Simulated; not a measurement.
# Si2H3S (charge +1): geometry relaxation

The run: geometry relaxation of Si2H3S, charge +1, SMILES [SiH2+][SiH]=S. Method and program: RKS PBE0-D4/def2-TZVP.

Figures and captions count atoms from 1; the log counts them from 0 in places.

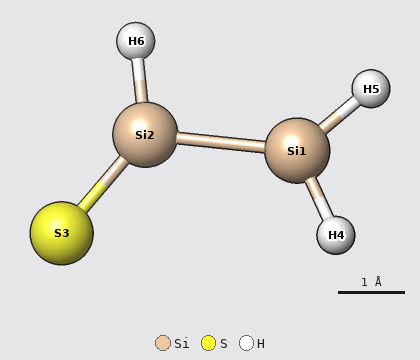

Figure 1. The starting structure (ball-and-stick view, seen at a tilt; atoms are numbered from 1 in the order of the input).

### The input
```yaml
crystal:
  periodic: [false, false, false]
  atoms:
    - {symbol: Si, position_ang: [-0.821150, 0.435740, -0.636340]}
    - {symbol: Si, position_ang: [0.931740, -0.347250, 0.745820]}
    - {symbol: S, position_ang: [1.431160, -2.261170, 0.883880]}
    - {symbol: H, position_ang: [-1.622260, -0.479520, -1.452070]}
    - {symbol: H, position_ang: [-1.366770, 1.775630, -0.908850]}
    - {symbol: H, position_ang: [1.447280, 0.876570, 1.367560]}
basis:
  gaussian: {orbitals: def2-TZVP}
total_charge: 1
hamiltonian: {xc: pbe0, dispersion: d4}
relax: {f_tol: 0.005, max_steps: 200}
```

Run on 2 threads of Arm Neoverse V1, 95 GiB of memory available, shared host.

Run as:
```bash
dft run in.yaml --threads 2 --pin off --events-out ev --progress --plain --max-ram 4352MiB
```

### Log
```
Functional definition: PBE0
  name "PBE0"
  cite "Adamo & Barone, J. Chem. Phys. 110, 6158 (1999) doi:10.1063/1.478522"
  cite "Perdew, Burke & Ernzerhof, Phys. Rev. Lett. 77, 3865 (1996) doi:10.1103/PhysRevLett.77.3865"
  parent pbe
  parameter a = 0.25
  parameter kappa = 0.804
  parameter beta = 0.06672455060314922
  exchange = (1 - a)*pbe_x(kappa = kappa, mu = beta*pi^2/3) + a*exact_x
  correlation = pbe_c(beta = beta)
939 factors; their error is unknown
mean field evaluation 1: about -26616.4414 eV, gradient 3.4e1 eV
mean field evaluation 2: about -26567.7758 eV, gradient 1.0e2 eV
mean field evaluation 4: about -26620.0919 eV, gradient 7.6e0 eV
mean field evaluation 8: about -26620.2685 eV, gradient 1.4e-1 eV
mean field evaluation 16: about -26620.3574 eV, gradient 3.8e-5 eV
mean field -26620.35740233 eV, -978.2800906091 hartree, gradient 3.8e-5 eV, S^2 0.000000; 0 other end points of the search recorded, 0 dependent functions left out
the calculation of the forces begins
reference -26620.35743420 eV, -978.2800917804 hartree; 23, 23 occupied and 106, 106 virtual orbitals, 939 factors
relax step   1: F+E_penalty+E_count = -26620.48261119 eV  Δ(F+E_penalty+E_count) = +0.000e0 eV  max|allowed force component| = 1.400e0 eV/Å  Δτ_max = 0.0000 Å  (28 SCF iters, accepted)
these checks for a lower state are left out or cut short: starts, cluster_reference, orbital_swaps, neighbouring_geometries, increment
939 factors; their error is unknown
mean field -26620.50950440 eV, -978.2856802571 hartree, gradient 1.6e-5 eV, S^2 0.000000; 0 other end points of the search recorded, 0 dependent functions left out
[... from here on the field's lines of each further geometry are left out, up to the last ...]
relax step   2: F+E_penalty+E_count = -26620.63754161 eV  Δ(F+E_penalty+E_count) = -1.549e-1 eV  max|allowed force component| = 4.833e-1 eV/Å  Δτ_max = 0.1959 Å  (32 SCF iters, accepted)
relax step   3: F+E_penalty+E_count = -26620.66149951 eV  Δ(F+E_penalty+E_count) = -2.396e-2 eV  max|allowed force component| = 1.146e-1 eV/Å  Δτ_max = 0.0563 Å  (30 SCF iters, accepted)
relax step   4: F+E_penalty+E_count = -26620.67634977 eV  Δ(F+E_penalty+E_count) = -1.485e-2 eV  max|allowed force component| = 7.752e-2 eV/Å  Δτ_max = 0.0849 Å  (30 SCF iters, accepted)
relax step   5: F+E_penalty+E_count = -26620.68682297 eV  Δ(F+E_penalty+E_count) = -1.047e-2 eV  max|allowed force component| = 4.314e-2 eV/Å  Δτ_max = 0.0670 Å  (31 SCF iters, accepted)
relax step   6: F+E_penalty+E_count = -26620.69287610 eV  Δ(F+E_penalty+E_count) = -6.053e-3 eV  max|allowed force component| = 1.547e-1 eV/Å  Δτ_max = 0.1152 Å  (32 SCF iters, accepted)
relax step   7: F+E_penalty+E_count = -26620.69406230 eV  Δ(F+E_penalty+E_count) = -1.186e-3 eV  max|allowed force component| = 4.959e-2 eV/Å  Δτ_max = 0.0212 Å  (34 SCF iters, accepted)
relax step   8: F+E_penalty+E_count = -26620.70318613 eV  Δ(F+E_penalty+E_count) = -9.124e-3 eV  max|allowed force component| = 1.685e-1 eV/Å  Δτ_max = 0.1088 Å  (38 SCF iters, accepted)
relax step   9: F+E_penalty+E_count = -26620.74747466 eV  Δ(F+E_penalty+E_count) = -4.429e-2 eV  max|allowed force component| = 3.893e-1 eV/Å  Δτ_max = 0.1989 Å  (37 SCF iters, accepted)
relax step  10: F+E_penalty+E_count = -26620.82733782 eV  Δ(F+E_penalty+E_count) = -7.986e-2 eV  max|allowed force component| = 6.059e-1 eV/Å  Δτ_max = 0.1915 Å  (36 SCF iters, accepted)
relax step  11: F+E_penalty+E_count = -26620.96477566 eV  Δ(F+E_penalty+E_count) = -1.374e-1 eV  max|allowed force component| = 8.146e-1 eV/Å  Δτ_max = 0.1951 Å  (37 SCF iters, accepted)
relax step  12: F+E_penalty+E_count = -26621.16129468 eV  Δ(F+E_penalty+E_count) = -1.965e-1 eV  max|allowed force component| = 8.363e-1 eV/Å  Δτ_max = 0.1951 Å  (35 SCF iters, accepted)
relax step  13: F+E_penalty+E_count = -26621.42828870 eV  Δ(F+E_penalty+E_count) = -2.670e-1 eV  max|allowed force component| = 8.185e-1 eV/Å  Δτ_max = 0.1948 Å  (34 SCF iters, accepted)
relax step  14: F+E_penalty+E_count = -26621.74727618 eV  Δ(F+E_penalty+E_count) = -3.190e-1 eV  max|allowed force component| = 8.366e-1 eV/Å  Δτ_max = 0.1944 Å  (33 SCF iters, accepted)
relax step  15: F+E_penalty+E_count = -26622.04930885 eV  Δ(F+E_penalty+E_count) = -3.020e-1 eV  max|allowed force component| = 6.923e-1 eV/Å  Δτ_max = 0.1948 Å  (33 SCF iters, accepted)
relax step  16: F+E_penalty+E_count = -26622.11269464 eV  Δ(F+E_penalty+E_count) = -6.339e-2 eV  max|allowed force component| = 6.319e-1 eV/Å  Δτ_max = 0.1950 Å  (29 SCF iters, accepted)
relax step  17: F+E_penalty+E_count = -26622.13740741 eV  Δ(F+E_penalty+E_count) = -2.471e-2 eV  max|allowed force component| = 1.420e-1 eV/Å  Δτ_max = 0.0717 Å  (28 SCF iters, accepted)
relax step  18: F+E_penalty+E_count = -26622.14094142 eV  Δ(F+E_penalty+E_count) = -3.534e-3 eV  max|allowed force component| = 1.228e-1 eV/Å  Δτ_max = 0.0304 Å  (28 SCF iters, accepted)
relax step  19: F+E_penalty+E_count = -26622.14195404 eV  Δ(F+E_penalty+E_count) = -1.013e-3 eV  max|allowed force component| = 3.335e-2 eV/Å  Δτ_max = 0.0089 Å  (29 SCF iters, accepted)
relax step  20: F+E_penalty+E_count = -26622.14200011 eV  Δ(F+E_penalty+E_count) = -4.607e-5 eV  max|allowed force component| = 6.235e-3 eV/Å  Δτ_max = 0.0043 Å  (29 SCF iters, accepted)
the calculation of the forces begins
reference -26622.01619854 eV, -978.3410502455 hartree; 23, 23 occupied and 106, 106 virtual orbitals, 939 factors
relax step  21: F+E_penalty+E_count = -26622.14201596 eV  Δ(F+E_penalty+E_count) = -1.585e-5 eV  max|allowed force component| = 1.221e-3 eV/Å  Δτ_max = 0.0019 Å  (23 SCF iters, accepted)
```

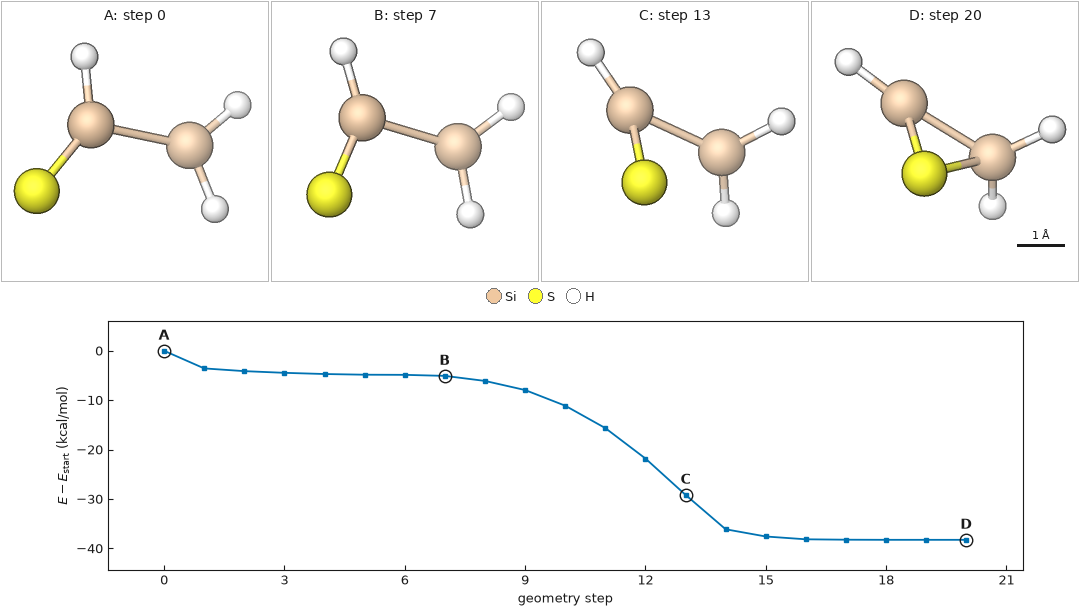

Figure 2. Frames of the relaxation (ball-and-stick view, seen at a tilt) above the curves, on which the letters mark them (the first geometry is step 0 here and step 1 in the log).

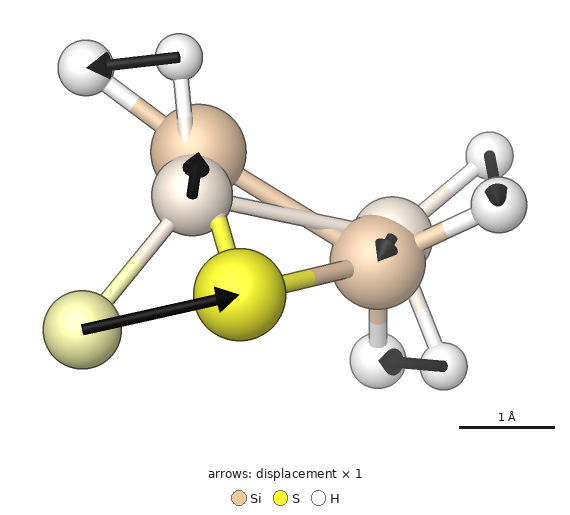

Figure 3. Start (faint) and end (solid) with the displacements as black arrows, at true length (ball-and-stick view, seen at a tilt). The two geometries are laid on each other by the best rigid fit. After 20 geometry steps the energy has fallen by 38.3 kcal/mol. Largest force component: 1.4 eV/Å at the start, 0.0012 eV/Å at the end. The largest move after the best rigid fit is that of S3, 1.70 Å. Largest moves by element: S 1.70 Å, H 1.34 Å, Si 0.64 Å. Among the contacts that change: Si1–S3 3.828 → 2.223 Å, Si1–Si2 2.366 → 2.239 Å, Si2–S3 1.983 → 2.033 Å, Si2–H6 1.466 → 1.479 Å. New bonds form: Si1–S3 (3.83 → 2.22 Å). Among the angles that change: Si1–Si2–H6 103.4° → 171.0°, Si1–Si2–S3 123.1° → 62.5°, Si2–Si1–H5 133.2° → 118.4°. (Atoms are counted from 1 in the order of the input.)

```
939 factors; their error is unknown
mean field -26622.01616738 eV, -978.3410491005 hartree, gradient 9.8e-6 eV, S^2 0.000000; 1 other end points of the search recorded, 0 dependent functions left out
the calculation of the forces begins
reference -26622.01619854 eV, -978.3410502455 hartree; 23, 23 occupied and 106, 106 virtual orbitals, 939 factors
Total energy: -26622.14204712 eV, -978.3456750957 hartree
Atom 0 at    -0.745711     0.077734    -0.645669 Å, force    -0.001221    -0.000032    -0.001188 eV/Å
Atom 1 at     0.746018     0.195519     1.020234 Å, force    -0.000037     0.000561     0.000383 eV/Å
Atom 2 at     1.100069    -1.148130    -0.463121 Å, force     0.000171    -0.000239    -0.000016 eV/Å
Atom 3 at    -1.996261    -0.664280    -0.415833 Å, force    -0.000107    -0.000458     0.000306 eV/Å
Atom 4 at    -0.697218     1.099865    -1.704064 Å, force     0.000516     0.000314     0.000014 eV/Å
Atom 5 at     1.593103     0.439292     2.208453 Å, force     0.000678    -0.000147     0.000501 eV/Å
Dipole moment:    -0.135548     0.366644     0.365476 e Å
```

### Trajectory as extended XYZ (Å, eV, eV/Å), 21 frames, from step=1 to step=21
```
6
Properties=species:S:1:pos:R:3:forces:R:3 step=1 energy=-26620.48261
Si   -0.8212    0.4357   -0.6363   -0.3207  -0.4320  -0.3358
Si    0.9317   -0.3473    0.7458    0.4284  -1.0185   0.2073
S     1.4312   -2.2612    0.8839   -0.5748   1.3996  -0.2789
H    -1.6223   -0.4795   -1.4521   -0.0172  -0.4148  -0.0749
H    -1.3668    1.7756   -0.9089    0.2469   0.3873   0.2660
H     1.4473    0.8766    1.3676    0.2374   0.0785   0.2163
6
Properties=species:S:1:pos:R:3:forces:R:3 step=2 energy=-26620.63754
Si   -0.8601    0.3431   -0.6831    0.2753   0.4833   0.3071
Si    0.9352   -0.2598    0.7608   -0.1982   0.1671  -0.1431
S     1.2999   -2.1517    0.7883   -0.0149  -0.2956  -0.0577
H    -1.6459   -0.6048   -1.4905    0.0150  -0.1561  -0.0106
H    -1.2705    1.7757   -0.8270   -0.0237  -0.2745  -0.0612
H     1.5414    0.8975    1.4515   -0.0536   0.0757  -0.0345
6
Properties=species:S:1:pos:R:3:forces:R:3 step=3 energy=-26620.66150
Si   -0.8414    0.3684   -0.6633    0.0694   0.1146   0.0769
Si    0.9323   -0.2652    0.7578   -0.0648   0.1121  -0.0379
S     1.2754   -2.1685    0.7647   -0.0515  -0.0567  -0.0532
H    -1.6034   -0.6183   -1.4562    0.0391  -0.0583   0.0247
H    -1.2864    1.7761   -0.8408   -0.0177  -0.0936  -0.0297
H     1.5235    0.9074    1.4377    0.0255  -0.0182   0.0192
6
Properties=species:S:1:pos:R:3:forces:R:3 step=4 energy=-26620.67635
Si   -0.8253    0.3848   -0.6467   -0.0504  -0.0775  -0.0536
Si    0.9335   -0.2456    0.7621    0.0037   0.0452   0.0106
S     1.2109   -2.1644    0.7097   -0.0378   0.0718  -0.0225
H    -1.5505   -0.6530   -1.4159    0.0599   0.0242   0.0551
H    -1.3115    1.7669   -0.8644   -0.0316   0.0138  -0.0263
H     1.5429    0.9112    1.4552    0.0561  -0.0775   0.0367
6
Properties=species:S:1:pos:R:3:forces:R:3 step=5 energy=-26620.68682
Si   -0.8243    0.3889   -0.6451    0.0247   0.0073   0.0240
Si    0.9375   -0.2195    0.7698   -0.0366   0.0255  -0.0257
S     1.1617   -2.1434    0.6693   -0.0152   0.0171  -0.0124
H    -1.5230   -0.6769   -1.3944    0.0431  -0.0173   0.0350
H    -1.3403    1.7556   -0.8927   -0.0269   0.0098  -0.0241
H     1.5884    0.8953    1.4931    0.0108  -0.0425   0.0031
6
Properties=species:S:1:pos:R:3:forces:R:3 step=6 energy=-26620.69288
Si   -0.8161    0.4116   -0.6326   -0.0494  -0.0423  -0.0461
Si    0.9363   -0.1837    0.7767    0.0415  -0.0955   0.0224
S     1.0774   -2.1171    0.5953   -0.0050   0.1547   0.0149
H    -1.4518   -0.7263   -1.3360    0.0319   0.0713   0.0414
H    -1.3904    1.7454   -0.9441    0.0179  -0.0314   0.0055
H     1.6447    0.8702    1.5407   -0.0368  -0.0567  -0.0381
6
Properties=species:S:1:pos:R:3:forces:R:3 step=7 energy=-26620.69406
Si   -0.8170    0.4074   -0.6304   -0.0261   0.0097  -0.0004
Si    0.9348   -0.1863    0.7789   -0.0039   0.0496   0.0158
S     1.0902   -2.1104    0.5835    0.0208  -0.0462  -0.0052
H    -1.4671   -0.7239   -1.3223    0.0028   0.0059   0.0073
H    -1.3722    1.7442   -0.9550    0.0087  -0.0030  -0.0133
H     1.6314    0.8691    1.5452   -0.0023  -0.0160  -0.0042
6
Properties=species:S:1:pos:R:3:forces:R:3 step=8 energy=-26620.70319
Si   -0.8388    0.4023   -0.6014   -0.0057   0.1113   0.0192
Si    0.9107   -0.1907    0.8076   -0.0515   0.1405   0.0018
S     1.1460   -2.0883    0.5062    0.0461  -0.1685  -0.0641
H    -1.5182   -0.7293   -1.2520   -0.0725  -0.0741  -0.0068
H    -1.3007    1.7462   -1.0369    0.0539  -0.0498  -0.0222
H     1.6010    0.8598    1.5765    0.0296   0.0405   0.0722
6
Properties=species:S:1:pos:R:3:forces:R:3 step=9 energy=-26620.74748
Si   -0.8574    0.3863   -0.5686   -0.0099   0.3893  -0.0218
Si    0.8856   -0.1896    0.8423   -0.1858   0.1972  -0.0286
S     1.2275   -2.0277    0.3501    0.0563  -0.2121  -0.1809
H    -1.6278   -0.7424   -1.1030   -0.1418  -0.1118  -0.0253
H    -1.1592    1.7303   -1.1758    0.1471  -0.3826   0.0489
H     1.5313    0.8432    1.6550    0.1340   0.1201   0.2077
6
Properties=species:S:1:pos:R:3:forces:R:3 step=10 energy=-26620.82734
Si   -0.8833    0.3792   -0.5230    0.0553   0.3199  -0.3155
Si    0.8582   -0.1766    0.8824   -0.0734  -0.0818  -0.1098
S     1.2782   -1.9494    0.1860   -0.1434   0.3158  -0.1224
H    -1.7187   -0.7472   -0.9757   -0.1115   0.0011   0.0666
H    -1.0368    1.6720   -1.3110    0.1559  -0.6059   0.2554
H     1.5025    0.8219    1.7414    0.1170   0.0509   0.2257
6
Properties=species:S:1:pos:R:3:forces:R:3 step=11 energy=-26620.96478
Si   -0.8708    0.3525   -0.5185    0.0637  -0.0980  -0.2266
Si    0.8504   -0.1276    0.9152    0.0113  -0.2438  -0.1763
S     1.2383   -1.8453    0.0258   -0.2937   0.8146   0.0065
H    -1.7834   -0.7618   -0.8796    0.0413   0.1737   0.1772
H    -0.9616    1.5813   -1.3940    0.1888  -0.4947   0.1708
H     1.5271    0.8010    1.8512   -0.0114  -0.1517   0.0484
6
Properties=species:S:1:pos:R:3:forces:R:3 step=12 energy=-26621.16130
Si   -0.8572    0.3170   -0.5088    0.2116  -0.3694  -0.2264
Si    0.8319   -0.0920    0.9516   -0.0389  -0.0134  -0.1153
S     1.1879   -1.7190   -0.1140   -0.3682   0.8363  -0.0667
H    -1.8264   -0.7680   -0.7990    0.0123   0.2014   0.2183
H    -0.8746    1.4864   -1.4566    0.1965  -0.4361   0.1397
H     1.5384    0.7755    1.9269   -0.0133  -0.2188   0.0505
6
Properties=species:S:1:pos:R:3:forces:R:3 step=13 energy=-26621.42829
Si   -0.8284    0.2662   -0.5157    0.2959  -0.6202  -0.2589
Si    0.8156   -0.0526    0.9819   -0.0774   0.2263   0.0017
S     1.1321   -1.5824   -0.2411   -0.4254   0.8185  -0.1584
H    -1.8728   -0.7670   -0.7171   -0.0046   0.2470   0.2371
H    -0.7969    1.3929   -1.5055    0.1991  -0.3940   0.1137
H     1.5503    0.7429    1.9975    0.0125  -0.2775   0.0649
6
Properties=species:S:1:pos:R:3:forces:R:3 step=14 energy=-26621.74728
Si   -0.8039    0.2061   -0.5341    0.3903  -0.7649  -0.3570
Si    0.7972   -0.0056    1.0039   -0.0187   0.3190   0.0596
S     1.1002   -1.4335   -0.3620   -0.5337   0.8366  -0.0859
H    -1.9361   -0.7505   -0.6203    0.0531   0.3042   0.2017
H    -0.7188    1.2923   -1.5603    0.1120  -0.3652   0.1670
H     1.5615    0.6913    2.0728   -0.0030  -0.3296   0.0145
6
Properties=species:S:1:pos:R:3:forces:R:3 step=15 energy=-26622.04931
Si   -0.7342    0.0754   -0.6134   -0.6923  -0.0985  -0.0680
Si    0.7794    0.0928    1.0144   -0.1192   0.4932   0.3320
S     1.0382   -1.2710   -0.4498    0.3612  -0.0955  -0.1678
H    -2.0025   -0.7199   -0.5288    0.3848   0.3298   0.0785
H    -0.6827    1.2089   -1.5694    0.0870  -0.2641  -0.0255
H     1.6018    0.6138    2.1471   -0.0213  -0.3650  -0.1492
6
Properties=species:S:1:pos:R:3:forces:R:3 step=16 energy=-26622.11269
Si   -0.7733    0.0778   -0.6101    0.0748   0.0978  -0.6319
Si    0.7386    0.1950    1.0175    0.5053  -0.1597   0.3021
S     1.1177   -1.1283   -0.4904   -0.2682   0.2369   0.2942
H    -2.0380   -0.6702   -0.4251    0.1481   0.0740   0.0217
H    -0.6514    1.0803   -1.7126   -0.1809  -0.2071   0.3506
H     1.6064    0.4456    2.2207   -0.2791  -0.0419  -0.3367
6
Properties=species:S:1:pos:R:3:forces:R:3 step=17 energy=-26622.13741
Si   -0.7380    0.0806   -0.6565   -0.0394   0.0323   0.0106
Si    0.7545    0.1886    1.0156   -0.0200   0.0888   0.0730
S     1.1157   -1.1522   -0.4643   -0.0780   0.0050  -0.0738
H    -1.9944   -0.6547   -0.3930    0.1223   0.0375  -0.0566
H    -0.7169    1.1049   -1.7282    0.0482  -0.1420   0.1373
H     1.5791    0.4327    2.2262   -0.0331  -0.0216  -0.0904
6
Properties=species:S:1:pos:R:3:forces:R:3 step=18 energy=-26622.14094
Si   -0.7434    0.0829   -0.6443   -0.1228  -0.0153  -0.0261
Si    0.7532    0.1989    1.0188   -0.0239  -0.0079   0.0046
S     1.0910   -1.1520   -0.4626    0.0714  -0.0068   0.0170
H    -1.9932   -0.6722   -0.4177    0.0736   0.0748  -0.0040
H    -0.7016    1.1035   -1.7086    0.0083  -0.0358   0.0439
H     1.5940    0.4389    2.2145   -0.0066  -0.0090  -0.0354
6
Properties=species:S:1:pos:R:3:forces:R:3 step=19 energy=-26622.14195
Si   -0.7462    0.0794   -0.6445   -0.0143  -0.0118  -0.0101
Si    0.7481    0.1960    1.0185    0.0008   0.0128   0.0334
S     1.0993   -1.1488   -0.4627    0.0041  -0.0098  -0.0159
H    -1.9964   -0.6659   -0.4162    0.0157   0.0144  -0.0002
H    -0.6973    1.1002   -1.7048   -0.0005  -0.0048   0.0064
H     1.5924    0.4391    2.2098   -0.0058  -0.0009  -0.0135
6
Properties=species:S:1:pos:R:3:forces:R:3 step=20 energy=-26622.14200
Si   -0.7455    0.0783   -0.6456   -0.0047  -0.0054  -0.0027
Si    0.7453    0.1940    1.0209    0.0049   0.0027  -0.0062
S     1.1007   -1.1476   -0.4641   -0.0035   0.0025   0.0056
H    -1.9960   -0.6637   -0.4146    0.0018   0.0003  -0.0025
H    -0.6970    1.0994   -1.7050    0.0000   0.0017   0.0024
H     1.5926    0.4397    2.2084    0.0016  -0.0018   0.0034
6
Properties=species:S:1:pos:R:3:forces:R:3 step=21 energy=-26622.14202
Si   -0.7457    0.0777   -0.6457   -0.0012   0.0000  -0.0012
Si    0.7460    0.1955    1.0202    0.0000   0.0006   0.0004
S     1.1001   -1.1481   -0.4631    0.0002  -0.0002   0.0000
H    -1.9963   -0.6643   -0.4158   -0.0001  -0.0005   0.0003
H    -0.6972    1.0999   -1.7041    0.0005   0.0003   0.0000
H     1.5931    0.4393    2.2085    0.0007  -0.0001   0.0005
```

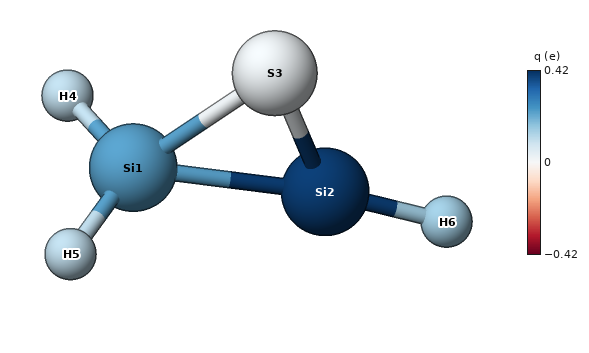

Figure 4. Mulliken charges, as the colour of each atom (ball-and-stick view, seen at a tilt; atoms are numbered from 1 in the order of the input). By element: Si +0.23 to +0.40, S +0.02 and H +0.11 to +0.15 e.

### Results in brief

- outcome: converged
- total energy: −26622.1420 eV
- mean-field energy: −26622.0162 eV
- dispersion energy: −0.1258 eV
- SCF solution under orbital rotations: stable
- largest force (length of the vector) at the end: 0.002 eV/Å
- wall time: 54 s (CPU time 1.8 min)
- peak memory: 0.25 GiB
